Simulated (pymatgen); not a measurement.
# KB₃H₈ seen with X-rays and with neutrons

KB₃H₈, orthorhombic, space group Cmcm (No. 63); a = 7.426 Å, b = 8.081 Å and c = 8.196 Å. The two patterns below are simulations from the same structure, for Cu Kα radiation (1.5418 Å) and neutrons of 1.909 Å (without magnetic scattering). The axis Q = 4π sin θ/λ doesn’t depend on the wavelength, so lines of the same planes stand at the same place.

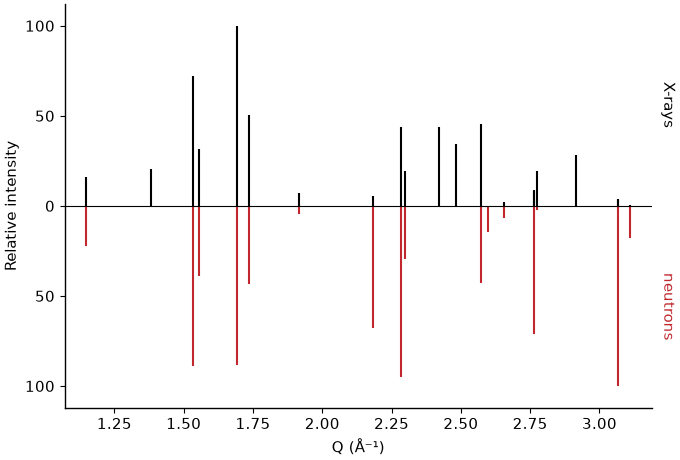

In the range that both cover, (200) (d = 3.713 Å) is the strongest line with X-rays and (312) (d = 2.049 Å) with neutrons. (312) goes from 4 % with X-rays to 100 % with neutrons. X-rays scatter from electrons, so K with 19 of them outweighs H with 1, and the atoms' scattering falls off towards high Q. Neutrons scatter from nuclei, without such a fall-off, and with scattering lengths that have nothing to do with the number of electrons: 3.7 fm for K, 5.3 fm for B and −3.7 fm for H. The negative sign of H means a phase opposite to that of the other nuclei. The X-ray pattern was computed with B factors of 0.6 to 1.1 Å², the neutron pattern with the atoms at rest. Both patterns are scaled to their strongest line in the range shown; lines under about 0.5 % are missing.

Measured cost of the runs behind these results (pymatgen, KB3H8), all on 1 thread of Arm Neoverse N1, shared host:

| run | wall time |
| --- | --- |
| X-ray powder pattern | 2.4 s |
| neutron powder pattern | 2.3 s |
